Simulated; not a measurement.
## N_S (0) in a 32-atom cell of MgS (F-43m)

Aim: the structure, spin and electronic states of N_S in MgS (F-43m) with charge 0. The model is a cell of 32 host atoms with 1 S taken out and 1 N put in.

Method: plane-wave PAW DFT, PBEsol; relaxation and single points of a defect supercell.

### 1. Set-up

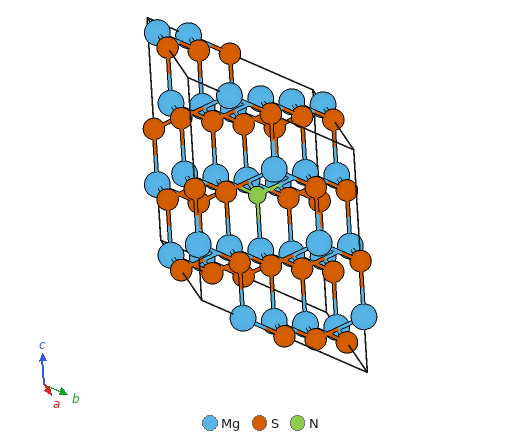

The cell as given, slightly off an axis (magnesium blue, sulfur orange, nitrogen green). Some periodic images of atoms are drawn too.

The cell holds 32 atoms: 16 Mg, 15 S and 1 N. Cell: a = 9.789 Å, b = 9.789 Å, c = 9.789 Å, α = 109.5°, β = 109.5°, γ = 109.5°. It derives from MgS (space group F-43m). Nearest the centre at fractional (0.500, 0.500, 0.250): N27 at 0.00 Å, Mg11 at 2.45 Å, Mg10 at 2.45 Å, Mg7 at 2.45 Å, Mg16 at 2.45 Å, S30 at 4.00 Å, S31 at 4.00 Å, S28 at 4.00 Å.

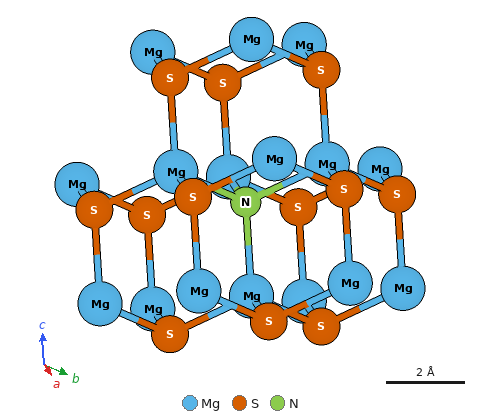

The atoms within 5 Å of the centre.

Known beforehand: the electronic dielectric constant, 4.14, and the static one, 6.69, computed on the host (DFPT, PBEsol).

The cell's shortest repeat is 9.8 Å.

The total moment is held at 1 μB.

### 2. Relaxation, PBEsol

Each atom starts 0.08 Å or so off its site in a random direction: a symmetric start keeps its symmetry, and would miss off-centre moves and Jahn–Teller distortions. Forces are taken at the zone centre alone. The electron count is odd, so at least one spin is unpaired; this run locks the moment at 1 μB.

Contents of q0_M1.relax/input.yaml:

```yaml
crystal:
  lattice:
    - [-5.6515324, 5.6515324, -5.6515324]
    - [5.6515324, 5.6515324, 5.6515324]
    - [5.6515324, -5.6515324, -5.6515324]
  atoms:
    - { symbol: Mg, position: [0.0, 0.0, 0.0] }
    - { symbol: Mg, position: [0.0, 0.25, 0.75] }
    - { symbol: Mg, position: [0.0, 0.5, 0.5] }
    - { symbol: Mg, position: [0.0, 0.75, 0.25] }
    - { symbol: Mg, position: [0.25, 0.0, 0.75] }
    - { symbol: Mg, position: [0.25, 0.25, 0.5] }
    - { symbol: Mg, position: [0.25, 0.5, 0.25] }
    - { symbol: Mg, position: [0.25, 0.75, 0.0] }
    - { symbol: Mg, position: [0.5, 0.0, 0.5] }
    - { symbol: Mg, position: [0.5, 0.25, 0.25] }
    - { symbol: Mg, position: [0.5, 0.5, 0.0] }
    - { symbol: Mg, position: [0.5, 0.75, 0.75] }
    - { symbol: Mg, position: [0.75, 0.0, 0.25] }
    - { symbol: Mg, position: [0.75, 0.25, 0.0] }
    - { symbol: Mg, position: [0.75, 0.5, 0.75] }
    - { symbol: Mg, position: [0.75, 0.75, 0.5] }
    - { symbol: S, position: [0.0, 0.0, 0.25] }
    - { symbol: S, position: [0.0, 0.25, 0.0] }
    - { symbol: S, position: [0.0, 0.5, 0.75] }
    - { symbol: S, position: [0.0, 0.75, 0.5] }
    - { symbol: S, position: [0.25, 0.0, 0.0] }
    - { symbol: S, position: [0.25, 0.25, 0.75] }
    - { symbol: S, position: [0.25, 0.5, 0.5] }
    - { symbol: S, position: [0.25, 0.75, 0.25] }
    - { symbol: S, position: [0.5, 0.0, 0.75] }
    - { symbol: S, position: [0.5, 0.25, 0.5] }
    - { symbol: "N", position: [0.5, 0.5, 0.25] }
    - { symbol: S, position: [0.5, 0.75, 0.0] }
    - { symbol: S, position: [0.75, 0.0, 0.5] }
    - { symbol: S, position: [0.75, 0.25, 0.25] }
    - { symbol: S, position: [0.75, 0.5, 0.0] }
    - { symbol: S, position: [0.75, 0.75, 0.75] }
  host:
    repeats: [1, 1, 1]
    atoms:
      - { symbol: Mg, position: [0.0, 0.0, 0.0] }
      - { symbol: Mg, position: [0.0, 0.25, 0.75] }
      # ... 30 more atoms of the perfect host
basis:
  ecutwfc: 420
  xc_grid: 2
hamiltonian:
  xc: pbesol
kpoints:
  mp_grid: { grid: [1, 1, 1] }
magnetization:
  spin_polarized: true
  initial_magnetization: 1
  spin_locking: { lock_magnetization: hard }
scf:
  occupations: { method: fixed }
  max_iter: 100
output:
  forces: true
  charged_corrections:
    epsilon: 4.14
    static_epsilon: 6.69
    defect_position: [0.5, 0.5, 0.25]
relax:
  f_tol: 0.01
  max_steps: 80
  random_displacement: { amplitude: 0.08, seed: 4136 }
checkpoint:
  write: "../q0_M1.relax.run"
  compress: false
  write_wavefunctions: true
  write_every: 100000
```

Run with:

```console
> dft run input.yaml --threads 4 --pin off --max-ram 13189MiB --backend cpu --events-out ev --progress --plain --runs-dir out
```

Numbers of over 12 decimals in the logs are rounded to 6 here.

The program printed:

```text
[... repeated set-up lines and file paths are left out, and long positions are rounded to six places ...]
Engine: dft, aarch64-unknown-linux-gnu
Pseudopotentials: kind: paw
Pseudopotential: Mg, paw, valence charge 10, recommended cutoff 420 eV (normal), Mg.paw
Pseudopotential: S, paw, valence charge 6, recommended cutoff 420 eV (normal), S.paw
Pseudopotential: N, paw, valence charge 5, recommended cutoff 420 eV (normal), N.paw
Functional definition: PBEsol
  exchange = pbesol_x
  correlation = pbesol_c
Crystal: 32 atoms, lattice volume = 722.036 Å³
Basis set: ecut = 420 eV, 14171 PW (Γ), exchange–correlation on 144×144×144 points (8 copies of the dense FFT grid, shifted against one another)
Bands: 160, of which v1, the nominal top of the filled ones, is band 128 counted from 1 (127 counted from 0)
Symmetry: 1 space group operations
k-points: 1
Non-local potential: Mg, projectors of the file, l = 0: 3, l = 1: 2, l = 2: 1
Non-local potential: S, projectors of the file, l = 0: 2, l = 1: 2, l = 2: 2
Non-local potential: N, projectors of the file, l = 0: 2, l = 1: 2, l = 2: 1
PAW form: soft (Blöchl's): semilocal exchange-correlation on the pseudo side does not see the compensation charge
PAW frozen core: Mg, regenerated for the run's functional, and the local potential with it (the file was generated under x = pbe(κ = 0.804, μ = 0.219515), c = pbe(β = 0.066725))
PAW frozen core: S, regenerated for the run's functional, and the local potential with it (the file was generated under x = pbe(κ = 0.804, μ = 0.219515), c = pbe(β = 0.066725))
PAW frozen core: N, regenerated for the run's functional, and the local potential with it (the file was generated under x = pbe(κ = 0.804, μ = 0.219515), c = pbe(β = 0.066725))
PAW one-centre angular grid: Mg, 110 points (default); XC on 64 Gauss nodes
PAW one-centre angular grid: S, 110 points (default); XC on 64 Gauss nodes
PAW one-centre angular grid: N, 110 points (default); XC on 64 Gauss nodes
Initial density: superposition of atomic densities (chi_scale 0.1, normalization cell, long waves kept (reshape's long-wave potential 0.08 eV rms))
Starting moments: Σ|m| = 1 μB on 32 of 32 sites
Initial wavefunctions: pseudopotential atomic-orbital guess
Functional: x = pbesol(κ = 0.804, μ = 0.123457), c = pbesol(β = 0.046)
SCF iter   1: F=—  HF=-44285.119664 eV  |F-HF|=—  |Δ(HF+E_count)|=         —  Δρ=2.37e-2 (↑1.72e-2 ↓2.37e-2)  dr2=9.93e0  dr2_m=4.34e-1  M=1.000 μB ∫|m|=1.033 μB  β_m=0.30  ethr=3.10e-3  ⟨swp⟩=4.0  Hψ=1070  notcnv=0  defer=58
preconditioner: auto → Resta (q_TF=auto, 2.294 Å⁻¹)  ε∞=3.5  [insulator: Δε(μ)=0.054 eV  Ē_g=9.812 eV  n_scr=140 (ndim 8)  ℏωp=15.6 eV  f_vac=0.000  ε∞_Penn≈3.5]
spin=Collinear: Resta preconditioning applied to the charge; magnetization (m = ρ↑ − ρ↓) channel mixes plain (no charge-response kernel on spin).
SCF iter   2: F=—  HF=-44283.848945 eV  |F-HF|=—  |Δ(HF+E_count)|=    1.27e0  Δρ=1.65e-2 (↑1.25e-2 ↓1.65e-2)  dr2=4.95e0  dr2_m=2.55e-1  M=1.000 μB ∫|m|=1.038 μB  β_m=0.63  ethr=3.10e-3  ⟨swp⟩=2.0  Hψ=346  notcnv=0  defer=60
SCF iter   3: F=—  HF=-44283.272294 eV  |F-HF|=—  |Δ(HF+E_count)|=   5.77e-1  Δρ=4.43e-3 (↑3.45e-3 ↓4.43e-3)  dr2=5.48e-1  dr2_m=3.56e-3  M=1.000 μB ∫|m|=1.094 μB  β_m=0.61  ethr=1.94e-3  ⟨swp⟩=3.5  Hψ=495  notcnv=0  defer=59
SCF iter   4: F=—  HF=-44283.233409 eV  |F-HF|=—  |Δ(HF+E_count)|=   3.89e-2  Δρ=1.77e-3 (↑1.77e-3 ↓1.14e-3)  dr2=7.31e-2  dr2_m=2.24e-3  M=1.000 μB ∫|m|=1.105 μB  β_m=0.64  ethr=2.15e-4  ⟨swp⟩=2.5  Hψ=450  notcnv=0  defer=61
SCF iter   5: F=—  HF=-44283.245544 eV  |F-HF|=—  |Δ(HF+E_count)|=   1.21e-2  Δρ=5.60e-4 (↑4.30e-4 ↓5.60e-4)  dr2=5.72e-3  dr2_m=3.20e-4  M=1.000 μB ∫|m|=1.116 μB  β_m=0.82  ethr=2.87e-5  ⟨swp⟩=2.5  Hψ=369  notcnv=0  defer=61
SCF iter   6: F=—  HF=-44283.252036 eV  |F-HF|=—  |Δ(HF+E_count)|=   6.49e-3  Δρ=2.43e-4 (↑1.03e-4 ↓2.43e-4)  dr2=4.46e-4  dr2_m=1.09e-4  M=1.000 μB ∫|m|=1.121 μB  β_m=0.88  ethr=2.24e-6  ⟨swp⟩=2.0  Hψ=437  notcnv=0  defer=61
SCF iter   7: F=—  HF=-44283.253021 eV  |F-HF|=—  |Δ(HF+E_count)|=   9.85e-4  Δρ=1.77e-4 (↑3.98e-5 ↓1.77e-4)  dr2=1.44e-4  dr2_m=6.52e-5  M=1.000 μB ∫|m|=1.122 μB  β_m=0.94  ethr=1.75e-7  ⟨swp⟩=2.0  Hψ=559  notcnv=0  defer=61
SCF iter   8: F=—  HF=-44283.253155 eV  |F-HF|=—  |Δ(HF+E_count)|=   1.34e-4  Δρ=1.02e-4 (↑2.27e-5 ↓1.02e-4)  dr2=4.97e-5  dr2_m=2.10e-5  M=1.000 μB ∫|m|=1.122 μB  β_m=0.97  ethr=5.66e-8  ⟨swp⟩=2.5  Hψ=494  notcnv=0  defer=61
SCF iter   9: F=—  HF=-44283.253214 eV  |F-HF|=—  |Δ(HF+E_count)|=   5.98e-5  Δρ=2.51e-5 (↑1.14e-5 ↓2.51e-5)  dr2=6.49e-6  dr2_m=1.10e-6  M=1.000 μB ∫|m|=1.122 μB  β_m=0.99  ethr=1.95e-8  ⟨swp⟩=3.0  Hψ=541  notcnv=0  defer=61
SCF iter  10: F=—  HF=-44283.253222 eV  |F-HF|=—  |Δ(HF+E_count)|=   8.00e-6  Δρ=1.28e-5 (↑4.50e-6 ↓1.28e-5)  dr2=1.17e-6  dr2_m=3.22e-7  M=1.000 μB ∫|m|=1.122 μB  β_m=0.99  ethr=9.80e-10  ⟨swp⟩=5.0  Hψ=952  notcnv=0
SCF iter  11: F=—  HF=-44283.253223 eV  |F-HF|=—  |Δ(HF+E_count)|=   7.41e-7  Δρ=1.04e-5 (↑1.98e-6 ↓1.04e-5)  dr2=5.01e-7  dr2_m=2.23e-7  M=1.000 μB ∫|m|=1.122 μB  β_m=1.00  ethr=4.57e-10  ⟨swp⟩=4.0  Hψ=809  notcnv=0
SCF iter  12: F=—  HF=-44283.253224 eV  |F-HF|=—  |Δ(HF+E_count)|=   4.21e-7  Δρ=8.04e-6 (↑1.81e-6 ↓8.04e-6)  dr2=3.07e-7  dr2_m=1.32e-7  M=1.000 μB ∫|m|=1.122 μB  β_m=1.00  ethr=1.97e-10  ⟨swp⟩=4.0  Hψ=808  notcnv=0
SCF iter  13: F=—  HF=-44283.253224 eV  |F-HF|=—  |Δ(HF+E_count)|=   4.58e-7  Δρ=5.09e-6 (↑3.85e-6 ↓5.09e-6)  dr2=4.31e-7  dr2_m=4.37e-8  M=1.000 μB ∫|m|=1.122 μB  β_m=1.00  ethr=1.20e-10  ⟨swp⟩=4.0  Hψ=858  notcnv=0
SCF iter  14: F=-44283.253224 eV  HF=-44283.253224 eV  |F-HF|=8.07e-8  |Δ(HF+E_count)|=   1.26e-7  Δρ=2.47e-6 (↑1.63e-6 ↓2.47e-6)  dr2=1.30e-7  dr2_m=4.42e-9  M=1.000 μB ∫|m|=1.122 μB  ethr=1.20e-10  ⟨swp⟩=4.0  Hψ=830  notcnv=0
SCF 1 converged in 14 iterations: F = -44283.253224 eV  dr2 = 1.30e-7
  greatest PAW one-centre occupation: 1.000 electrons in one spin orbital (limit 2), on the Mg atom at site 1 (counted from 0), in its partial waves of l = 0
relax step   1: F+E_penalty+E_count = -44283.25322416 eV  Δ(F+E_penalty+E_count) = +0.000e0 eV  max|allowed force component| = 1.251e0 eV/Å  Δτ_max = 0.0000 Å  (14 SCF iters, dr2 threshold 2.50e-6 eV, accepted)
[... the SCF cycles and remarks between the steps are left out from here to the last step ...]
relax step   2: F+E_penalty+E_count = -44284.57588163 eV  Δ(F+E_penalty+E_count) = -1.323e0 eV  max|allowed force component| = 6.469e-1 eV/Å  Δτ_max = 0.1957 Å  (8 SCF iters, dr2 threshold 9.78e-5 eV, accepted)
[...]
SCF iter   2: F=—  HF=-44285.159029 eV  |F-HF|=—  |Δ(HF+E_count)|=   8.91e-7  Δρ=1.49e-4 (↑1.16e-4 ↓1.49e-4)  dr2=2.63e-4  dr2_m=1.17e-5  M=1.000 μB ∫|m|=1.132 μB  β_m=0.49  ethr=2.53e-7  ⟨swp⟩=2.0  Hψ=345  notcnv=0  defer=61
SCF iter   3: F=—  HF=-44285.159043 eV  |F-HF|=—  |Δ(HF+E_count)|=   1.43e-5  Δρ=9.63e-5 (↑5.43e-5 ↓9.63e-5)  dr2=1.54e-4  dr2_m=8.66e-6  M=1.000 μB ∫|m|=1.132 μB  β_m=0.54  ethr=1.03e-7  ⟨swp⟩=2.0  Hψ=389  notcnv=0  defer=59
SCF iter   4: F=—  HF=-44285.159037 eV  |F-HF|=—  |Δ(HF+E_count)|=   6.75e-6  Δρ=1.36e-5 (↑9.64e-6 ↓1.36e-5)  dr2=4.25e-6  dr2_m=2.68e-7  M=1.000 μB ∫|m|=1.132 μB  β_m=0.73  ethr=6.02e-8  ⟨swp⟩=2.5  Hψ=391  notcnv=0  defer=56
SCF iter   5: F=—  HF=-44285.159486 eV  |F-HF|=—  |Δ(HF+E_count)|=   4.49e-4  Δρ=5.44e-6 (↑2.93e-6 ↓5.44e-6)  dr2=5.17e-7  dr2_m=5.48e-8  M=1.000 μB ∫|m|=1.132 μB  β_m=0.86  ethr=1.67e-9  ⟨swp⟩=2.0  Hψ=391  notcnv=0  defer=56
iter 6 did not close the SCF: its close was put off for a magnetic moment that had not settled (scf_convergence_deferred on its scf_iter line)
SCF iter   6: F=-44285.159486 eV  HF=-44285.159486 eV  |F-HF|=1.18e-8  |Δ(HF+E_count)|=   1.52e-7  Δρ=1.62e-6 (↑7.45e-7 ↓1.62e-6)  dr2=4.24e-8  dr2_m=4.24e-9  M=1.000 μB ∫|m|=1.132 μB  β_m=0.93  ethr=3.92e-11  ⟨swp⟩=4.0  Hψ=964  notcnv=0
SCF iter   7: F=-44285.159486 eV  HF=-44285.159486 eV  |F-HF|=1.29e-9  |Δ(HF+E_count)|=   8.37e-9  Δρ=3.61e-7 (↑2.68e-7 ↓3.61e-7)  dr2=3.69e-9  dr2_m=1.04e-10  M=1.000 μB ∫|m|=1.132 μB  ethr=1.66e-11  ⟨swp⟩=2.0  Hψ=774  notcnv=0
SCF 6 converged in 7 iterations: F = -44285.159486 eV  dr2 = 3.69e-9
relax step   6: F+E_penalty+E_count = -44285.15948606 eV  Δ(F+E_penalty+E_count) = -7.490e-4 eV  max|allowed force component| = 8.825e-3 eV/Å  Δτ_max = 0.0072 Å  (7 SCF iters, accepted)
NSCF: frozen V_eff on 1 k-points
the band table was solved once a step of the walk had ended and its energy, with any forces and stress, was formed, with the checks that follow a solve (1558 applications of the Hamiltonian). They found nothing against the state; [...]
SCF converged after 7 iterations
Stability checked in part: among states of this total moment the steps that led to this state did not find it unstable. No probe was made; neither looks for a lower state of another moment (fixed_total_moment; see scf.lower_state_search)
Magnetization: 1.0000 μB (128.0000 up, 127.0000 down)
Absolute magnetization: 1.1305 μB (∫|ρ↑−ρ↓|, with the PAW one-centre terms)
Spin contamination: 0.0038 ħ² per cell (⟨S²⟩ above its minimum at these occupations)
Per-site moments (μB) at R_I (Å): [(0.000597777, 1.010798), (0.000612882, 1.010928), (0.000578036, 1.010912), [... 29 left out ...]
Free energy (F): -44285.159486 eV
Harris-Foulkes:  -44285.159486 eV  (|F-HF|=1.29e-9)
Internal energy: -44285.159486 eV  (E = F + TS)
E sigma→0 (E₀):  -44285.159486 eV
Fermi energy:    3.101002 (↑ 3.057317, ↓ 3.101002) eV
--- Per-component energies (eV) ---
  E_band       = -5928.645079
  E_kinetic    = 2953.852452
  E_local      = -30346.498088  (includes V_loc(G=0)·N_el)
  E_nonlocal   = 2007.060542
  E_hartree    = 10984.326201
  E_xc         = -1966.755410
  E_vxc        = -1990.219777  (∫ρ·V_xc dr)
  E_paw        = -13384.838265  (= ΣΔE_a)
  E_vpaw       = -521.492046  (= ΣTr[D̂ρ^β])
  E_aug_tail   = 0.000088  (compensation charges beyond the density's cutoff)
  E_ewald      = -14534.206143
  E_core_change = 1.899135  (= ΣΔE_core)
  E_smearing   = -0.000000  (= −TS)
  E_closure    = -0.000000  (closes the sum)
  Σ components = -44285.159486   (vs F -44285.159486, Δ=0.00e0)
--- Forces (eV/Å), atoms counted from 1 ---
  atom   1  Mg    -0.00634691    -0.00081583    -0.00135236
  atom   2  Mg    -0.00449535     0.00367976    -0.00083612
  atom   3  Mg    -0.00321516    -0.00671392     0.00222063
  atom   4  Mg    -0.00346465    -0.00072031     0.00209159
  atom   5  Mg     0.00540515     0.00006112     0.00251344
  atom   6  Mg     0.00221589     0.00035210     0.00177150
  atom   7  Mg     0.00080942     0.00321717     0.00109165
  atom   8  Mg     0.00436524    -0.00269436    -0.00098156
  atom   9  Mg    -0.00292693    -0.00045327    -0.00015181
  atom  10  Mg     0.00445563     0.00328712     0.00776004
  atom  11  Mg    -0.00023425    -0.00394803     0.00117439
  atom  12  Mg    -0.00321365     0.00265604    -0.00167092
  atom  13  Mg     0.00537103    -0.00190462    -0.00272748
  atom  14  Mg     0.00213779    -0.00311185    -0.00136792
  atom  15  Mg     0.00411181     0.00479580     0.00263058
  atom  16  Mg    -0.00033533    -0.00331069     0.00526427
  atom  17  S      0.00098975    -0.00111910     0.00062053
  atom  18  S      0.00459650     0.00217644    -0.00140793
  atom  19  S      0.00009033     0.00020024     0.00061874
  atom  20  S      0.00297353     0.00179914     0.00021780
  atom  21  S     -0.00098683    -0.00179300    -0.00174371
  atom  22  S      0.00065462    -0.00068976     0.00010444
  atom  23  S     -0.00312129     0.00019491    -0.00007102
  atom  24  S     -0.00310070     0.00091376     0.00041132
  atom  25  S      0.00114436     0.00118900    -0.00221581
  atom  26  S     -0.00322078    -0.00326784    -0.00171245
  atom  27  N     -0.00351829    -0.00238025    -0.00882456
  atom  28  S     -0.00179448     0.00081452     0.00054255
  atom  29  S     -0.00077932     0.00458642    -0.00085726
  atom  30  S     -0.00105908     0.00371390    -0.00095752
  atom  31  S      0.00167448     0.00030222     0.00019436
  atom  32  S      0.00081770    -0.00102409    -0.00233459
  max |Σ_I F_I| component: 1.48e-5 eV/Å
--- Band table (eV) ---
  k-point 0 ↑: bands = ["-70.4906", "-70.4905", "-70.4897", "-70.4893", [... 152 left out ...] "9.8885", "9.8890", "9.9009", "10.5034"]
  k-point 0 ↓: bands = ["-70.4906", "-70.4904", "-70.4897", "-70.4892", [... 152 left out ...] "9.8959", "9.8963", "9.9063", "10.5780"]
--- Relaxed structure (6 steps of the walk, 6 accepted, 0 SCFs on fresh bases) ---
  F+E_penalty+E_count = -44285.15948606 eV   max|allowed force component| = 8.825e-3 eV/Å
  atoms:
    - { symbol: Mg, position: [-0.004611, -0.004314, -0.006902] }
    - { symbol: Mg, position: [-0.004726, 0.243202, 0.745258] }
    - { symbol: Mg, position: [0.005759, 0.500802, 0.498229] }
    - { symbol: Mg, position: [0.005670, 0.748501, 0.250494] }
    - { symbol: Mg, position: [0.251261, 0.003714, 0.753414] }
    - { symbol: Mg, position: [0.252879, 0.250870, 0.505695] }
    - { symbol: Mg, position: [0.276296, 0.487889, 0.237686] }
    - { symbol: Mg, position: [0.252842, 0.755929, 0.000454] }
    - { symbol: Mg, position: [0.500438, -0.004477, 0.495780] }
    - { symbol: Mg, position: [0.500709, 0.287217, 0.261027] }
    - { symbol: Mg, position: [0.500676, 0.511358, 0.036836] }
    - { symbol: Mg, position: [0.500469, 0.746176, 0.745086] }
    - { symbol: Mg, position: [0.748288, 0.003568, 0.248077] }
    - { symbol: Mg, position: [0.749737, 0.253085, 0.002704] }
    - { symbol: Mg, position: [0.748341, 0.498466, 0.753371] }
    - { symbol: Mg, position: [0.724668, 0.712003, 0.461826] }
    - { symbol: S, position: [0.000639, -0.000321, 0.249383] }
    - { symbol: S, position: [-0.000798, 0.249165, -0.001132] }
    - { symbol: S, position: [0.000578, 0.499579, 0.749332] }
    - { symbol: S, position: [0.001610, 0.750352, 0.500105] }
    - { symbol: S, position: [0.256806, 0.013671, 0.009470] }
    - { symbol: S, position: [0.256740, 0.259719, 0.763222] }
    - { symbol: S, position: [0.254246, 0.495758, 0.489211] }
    - { symbol: S, position: [0.254233, 0.739507, 0.245414] }
    - { symbol: S, position: [0.500465, -0.000397, 0.749190] }
    - { symbol: S, position: [0.500587, 0.248977, 0.499653] }
    - { symbol: N, position: [0.500284, 0.499662, 0.249086] }
    - { symbol: S, position: [0.500530, 0.749989, -0.001561] }
    - { symbol: S, position: [0.746539, -0.014500, 0.491476] }
    - { symbol: S, position: [0.744269, 0.257272, 0.253223] }
    - { symbol: S, position: [0.744331, 0.503542, 0.006957] }
    - { symbol: S, position: [0.746746, 0.741930, 0.735369] }
```

Wall time 28 s (4 threads of Arm Neoverse V2, shared host); peak memory 1.1 GiB; 1.8 min of CPU time.

(Continued in part 2 of 2.)

[Logs are printed without paths, hosts, clocks, repeated set-up lines and the standing remarks that a program may print on its own settings, such as how far it seeks lower states.]

[Hosts, paths, dates, database ids (printed as entryN), source tags and the programs' standing remarks are cut or masked in the printed files.]

[A defect's name tells the site on which it was built; relaxed atoms can leave that site.]

[For some hosts the program warned that the k-mesh of the response run may be too coarse for force constants and the static dielectric constant; such warnings are not shown here.]
